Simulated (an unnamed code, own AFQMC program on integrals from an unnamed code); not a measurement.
# B2 (triplet): quantum Monte Carlo beside coupled cluster at distance B1–B2 = 2.463 Å, cc-pVDZ, part 2 of 2

unnamed code, Gaussian basis, and an in-house AFQMC program on its integrals; all values are calculated; cc-pVDZ, frozen cores. The steps go on from the part before.

## Step 14: CCSDTQ on UHF

Contents of in.yaml:

```yaml
crystal:
  periodic: [false, false, false]
  atoms:
    - {symbol: B, position_ang: [0.000000, 0.000000, 0.000000]}
    - {symbol: B, position_ang: [0.000000, 0.000000, 2.463000]}
basis:
  gaussian: {orbitals: cc-pVDZ}
magnetization: {spin_polarized: true, initial_magnetization: 2}
correlation: {method: ccsdtq, electrons: outside_noble_gas}
```

Launch:

```bash
$ dft run in.yaml --threads 1 --pin off --events-out ev --progress --plain --max-ram 16896MiB --backend cuda --devices 0, --max-vram 18GiB
```

Log, shortened:

```text
Functional definition: HF
  name "HF"
  cite "Fock, Z. Phys. 61, 126 (1930) doi:10.1007/BF01340294"
  parent pbe
[...]
493 factors; integrals over basis functions are off by at most 1.9e-7 eV
[...]
mean field -1335.31734247 eV, -49.0720072252 hartree, gradient 2.7e-6 eV, S^2 2.064866; 31 other end points of the search recorded, 0 dependent functions left out
determinant -1335.31734247 eV, -49.0720072252 hartree, with singles and doubles -1339.00269399 eV, -49.2074413954 hartree
determinant -1335.10648927 eV, -49.0642585131 hartree, with singles and doubles -1339.05334128 eV, -49.2093026490 hartree
determinant -1334.96500572 eV, -49.0590590884 hartree, with singles and doubles -1338.47176529 eV, -49.1879301257 hartree
determinant -1334.59556306 eV, -49.0454823211 hartree, with singles and doubles -1337.92447377 eV, -49.1678175331 hartree
[...]
determinant -1332.80717454 eV, -48.9797602552 hartree, with singles and doubles -1336.31729207 eV, -49.1087546952 hartree
determinant -1332.08158438 eV, -48.9530953085 hartree, with singles and doubles -1337.16729842 eV, -49.1399918522 hartree
determinant -1335.31734247 eV, -49.0720072252 hartree, with singles and doubles -1339.01594368 eV, -49.2079283127 hartree
determinant -1335.10648927 eV, -49.0642585131 hartree, with singles and doubles -1339.05191302 eV, -49.2092501614 hartree
2 core orbitals not correlated: weight in the atoms' cores, before any rotation towards them, 1.000 or more for the frozen orbitals, at most 0.000 for the correlated occupied ones
reference -1335.10648927 eV, -49.0642585131 hartree; 4, 2 occupied and 22, 24 virtual orbitals, 493 factors
second order -2.69911739 eV of doubles, -0.00000000 eV of singles
cycle   1  -3.31099725 eV  change   -8.0e-1 eV  update   1.1e-1
[...]
cycle  24  -4.24225581 eV  change   -3.5e-7 eV  update   1.6e-7
WARN: these amplitudes may be one of several solutions (largest doubles amplitude 0.20, level shift 1.42 eV)
Total energy: -1339.34874508 eV, -49.2201585386 hartree
```

Wall time 34 s (1 × NVIDIA H100 80GB HBM3 with 1 thread of AMD EPYC 7R13 (Zen 3), shared host); peak host memory 1.5 GiB.

From the report: ⟨S²⟩ of the determinant 2.054 (pure triplet: 2.00); correlation -4.2423 eV; T1 0.036; largest double amplitude 0.20. The report flags that the cluster equations may have other roots.

## Step 15: Phaseless AFQMC, CISD trial on UHF

It reads the integrals that the CCSD(T) run on this determinant wrote.

Launch:

```bash
$ afqmc ham --method phaseless --trial cisd --walkers 4000 --populations 20 --least-time 60 --time-step 0.005 --steps-per-block 50 --equilibration-blocks 40 --max-blocks 4000 --target-error 0.00029 --factor-cut 1e-05 --start spin_pure --seed 3725 --release-times 0.24,0.51,0.99,1.62,2.4 --release-step 0.03 --release-every 3 --taylor-order 6
```

Log:

```text
orbitals 26  electrons 4 2  factors 173 of 268
reference energy -49.06425831 Eh
CCSD correlation -0.14499103 Eh in 12 cycles, weight of the determinant in the CISD state 0.8357
energy of the start -49.208055 Eh
 block  time / (1/Eh)  mean weight  energy / Eh
     1     0.250  1.0000  -49.207449
     2     0.500  1.0000  -49.208057
     3     0.750  0.9999  -49.209089
     4     1.000  1.0001  -49.210098
     5     1.250  0.9999  -49.211309
     6     1.500  0.9999  -49.212442
     7     1.750  0.9998  -49.213266
     8     2.000  1.0001  -49.214108
     9     2.250  1.0001  -49.214828
    10     2.500  0.9999  -49.215593
    13     3.250  1.0001  -49.217158
    19     4.750  1.0000  -49.217705
    25     6.250  1.0001  -49.217114
    31     7.750  0.9999  -49.216928
    37     9.250  1.0001  -49.217143
    43    10.750  0.9999  -49.216306
    49    12.250  0.9999  -49.216977
    55    13.750  1.0001  -49.216975
    61    15.250  1.0001  -49.215819
    67    16.750  0.9999  -49.217248
    73    18.250  0.9999  -49.216663
    79    19.750  1.0000  -49.215890
    85    21.250  0.9998  -49.215811
    91    22.750  1.0002  -49.215604
    97    24.250  0.9999  -49.216003
   103    25.750  1.0000  -49.215730
   109    27.250  1.0001  -49.216211
   115    28.750  1.0000  -49.216104
   121    30.250  1.0002  -49.216197
   127    31.750  0.9997  -49.215487
   133    33.250  1.0000  -49.215562
   139    34.750  1.0000  -49.213157
   145    36.250  0.9999  -49.215792
   151    37.750  0.9999  -49.215838
   157    39.250  0.9999  -49.216342
   163    40.750  0.9998  -49.216904
   169    42.250  1.0003  -49.217066
   175    43.750  0.9999  -49.216105
   181    45.250  0.9999  -49.215635
   187    46.750  0.9999  -49.215863
   193    48.250  0.9994  -49.215692
   199    49.750  0.9999  -49.216483
   205    51.250  1.0000  -49.216808
   211    52.750  1.0001  -49.215852
   217    54.250  1.0000  -49.215504
   223    55.750  0.9994  -49.215275
   229    57.250  0.9997  -49.215450
   235    58.750  1.0000  -49.215878
   241    60.250  1.0000  -49.215350
   247    61.750  1.0000  -49.216123
   253    63.250  1.0002  -49.215984
error from the spread of 20 populations
released: time / (1/Eh)  energy / Eh  error  mean overlap
  0.24  -49.216671  0.000119  0.9991
  0.51  -49.184791  0.032033  0.9989
  0.99  -49.217777  0.000104  0.9981
  1.62  -49.212781  0.004793  0.9992
  2.40  -49.224645  0.006267  0.9987
energy -49.216021 +/- 0.000097 Eh
```

Energy -1339.2362 ± 0.0026 eV. Caveats: constraint bias not in the error; other roots.

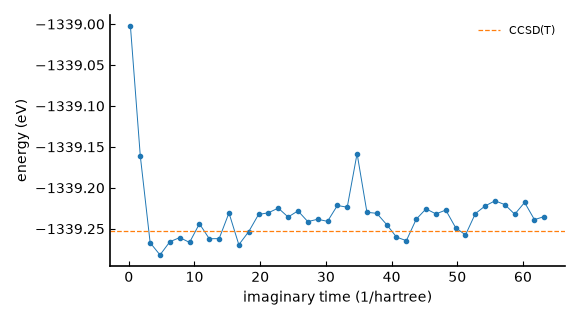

Block energies along the walk.

## Step 16: Phaseless AFQMC, single-determinant trial on UHF

It reads the integrals that the CCSD(T) run on this determinant wrote.

Launch:

```bash
$ afqmc ham --method phaseless --trial hf --walkers 4000 --populations 20 --least-time 40 --time-step 0.005 --steps-per-block 20 --equilibration-blocks 160 --max-blocks 4000 --target-error 0.00145 --factor-cut 1e-05 --start spin_pure --seed 5679 --taylor-order 6
```

Log:

```text
orbitals 26  electrons 4 2  factors 173 of 268
reference energy -49.06425831 Eh
CCSD correlation -0.14499103 Eh in 12 cycles, weight of the determinant in the CISD state 0.8357
energy of the start -49.064996 Eh
 block  time / (1/Eh)  mean weight  energy / Eh
     1     0.100  1.0003  -49.080034
     2     0.200  1.0003  -49.093091
     3     0.300  1.0005  -49.104691
     4     0.400  1.0007  -49.115499
     5     0.500  1.0006  -49.125195
     6     0.600  1.0006  -49.133561
     7     0.700  1.0005  -49.140591
     8     0.800  1.0004  -49.147126
     9     0.900  1.0002  -49.153040
    10     1.000  1.0002  -49.158094
    13     1.300  1.0003  -49.170294
    19     1.900  1.0003  -49.184735
    25     2.500  1.0002  -49.195936
    31     3.100  0.9999  -49.202122
    37     3.700  0.9999  -49.206811
    43     4.300  0.9997  -49.208888
    49     4.900  0.9999  -49.207637
    55     5.500  0.9997  -49.205103
    61     6.100  1.0003  -49.206621
    67     6.700  0.9997  -49.206781
    73     7.300  0.9998  -49.202883
    79     7.900  0.9999  -49.205370
    85     8.500  0.9999  -49.204674
    91     9.100  1.0001  -49.209041
    97     9.700  0.9999  -49.207410
   103    10.300  0.9999  -49.203985
   109    10.900  1.0002  -49.204691
   115    11.500  0.9999  -49.205244
   121    12.100  1.0000  -49.202903
   127    12.700  0.9995  -49.203068
   133    13.300  1.0002  -49.202802
   139    13.900  0.9999  -49.200358
   145    14.500  1.0003  -49.201596
   151    15.100  0.9999  -49.196864
   157    15.700  1.0004  -49.199945
   163    16.300  0.9999  -49.201168
   169    16.900  1.0001  -49.199367
   175    17.500  0.9999  -49.199095
   181    18.100  0.9991  -49.201230
   187    18.700  1.0001  -49.202274
   193    19.300  1.0002  -49.202985
   199    19.900  0.9999  -49.204383
   205    20.500  1.0001  -49.201506
   211    21.100  0.9998  -49.204220
   217    21.700  0.9999  -49.204138
   223    22.300  0.9999  -49.204306
   229    22.900  0.9995  -49.202337
   235    23.500  1.0000  -49.206729
error from the spread of 20 populations
energy -49.202789 +/- 0.001334 Eh
```

Energy -1338.8761 ± 0.0363 eV. Caveats: constraint bias not in the error; other roots.

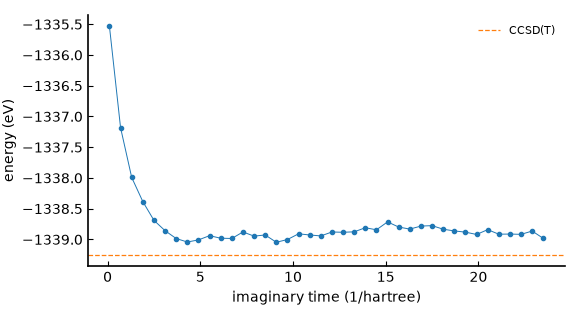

Block energies along the walk.

## Step 17: Free-projection AFQMC, CISD trial on UHF (settings varied)

It reads the integrals that the CCSD(T) run on this determinant wrote.

Launch:

```bash
$ afqmc ham --method free --trial cisd --walkers 50 --time-step 0.05 --max-blocks 60 --target-error 0.00116 --factor-cut 0.0001 --seed 12 --times 0.0,0.4,0.8,1.6,2.4 --taylor-order 8
```

Log:

```text
orbitals 26  electrons 4 2  factors 145 of 268
reference energy -49.06425831 Eh
CCSD correlation -0.14498997 Eh in 12 cycles, weight of the determinant in the CISD state 0.8357
repeat  energy at the last time / Eh  error
    10  -49.217883  0.002017
    20  -49.218613  0.001165
    30  -49.218499  0.000800
time / (1/Eh)  energy / Eh  error  mean overlap
  0.00  -49.209255  0.000144  1.1967
  0.40  -49.213878  0.000260  1.1971
  0.80  -49.216104  0.000336  1.2050
  1.60  -49.218376  0.000518  1.1974
  2.40  -49.218515  0.000777  1.1944
energy -49.218515 +/- 0.000777 Eh
```

Energy -1339.3040 ± 0.0211 eV. Caveats: remainder of the start not in the error; other roots.

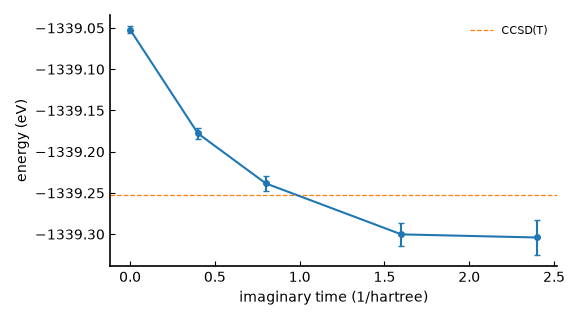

Energy against projection time, with error bars.

## Step 18: All levels side by side

The full CI on restricted orbitals is not used as the yardstick for these unrestricted rows.

On the UHF determinant, counted from CCSDTQ (a yardstick, not exact):

```
                                                              level  energy (eV)  from CCSDTQ (meV)  statistical error (meV)
                                                                 HF   -1335.1065            +4242.3                                
                                                                MP2   -1337.8056            +1543.1                                
                                                               CCSD   -1339.0519             +296.8                                
                                                            CCSD(T)   -1339.2523              +96.5                                
                                                           CCSDT(Q)   -1339.3472               +1.6                                
                                                             CCSDTQ   -1339.3487                0.0                                
              Phaseless AFQMC, CISD trial, step 0.005, 4000 walkers   -1339.2362             +112.6                      2.6
Phaseless AFQMC, single-determinant trial, step 0.005, 4000 walkers   -1338.8761             +472.7                     36.3
           Free-projection AFQMC, CISD trial, step 0.05, 50 walkers   -1339.3040              +44.7                     21.1
```

The functionals' totals stand on their own zeros and serve differences with other points: PBE -1340.985 eV; r2SCAN -1342.254 eV; PBE0 -1341.090 eV; B3LYP -1343.424 eV; wB97M-V -1342.571 eV; B2PLYP -1341.568 eV.

## Step 19: Results

What follows sums up all 2 parts.

```
                                                    quantity              value
                                  CCSD(T) on UHF from CCSDTQ          +96.5 meV
              Phaseless AFQMC, CISD trial on UHF from CCSDTQ   +112.6 ± 2.6 meV
Phaseless AFQMC, single-determinant trial on UHF from CCSDTQ  +472.7 ± 36.3 meV
```

In words: On UHF the phaseless walk with the CISD trial lies +112.6 meV from CCSDTQ, 43 times its error bar. A single-determinant trial moves the result by +360.1 meV. Error bars are statistical and leave out the constraint, the time step and what remains of the start.
